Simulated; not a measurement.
# How the atoms sit in La₂Zr₂O₇

La₂Zr₂O₇ in the cubic space group Fd3̄m; a = 10.738 Å. The picture shows the structure after relaxing cell and atoms with PBEsol.

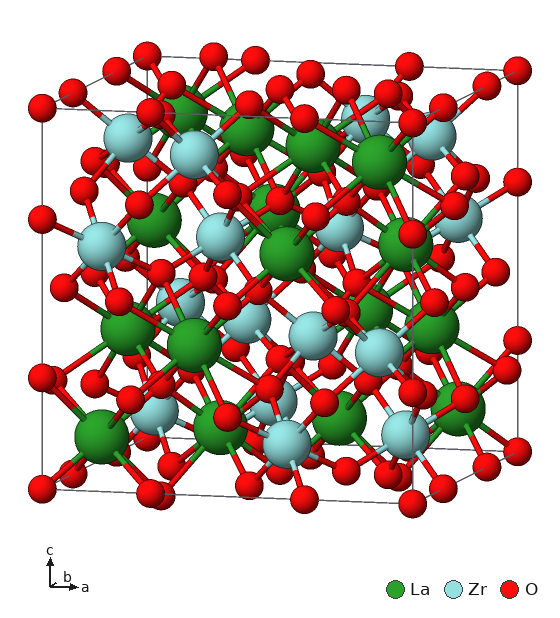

Thin lines mark the conventional cell. Atoms beyond the cell are drawn where they complete the neighbours of those inside.

**How many O atoms surround each La, and how are they arranged?** Eight O, at the corners of a distorted cube, two at 2.32 Å and six at 2.61 Å.

**By how many O atoms is Zr surrounded, and in which shape?** Six O, at the corners of a distorted octahedron, 2.10 Å away.

The run (cell relaxation, PBEsol, La2Zr2O7, 22 atoms, k-mesh 5×5×5, cutoff 420 eV) took 52 s on 4 threads of Arm Neoverse V2, shared host.
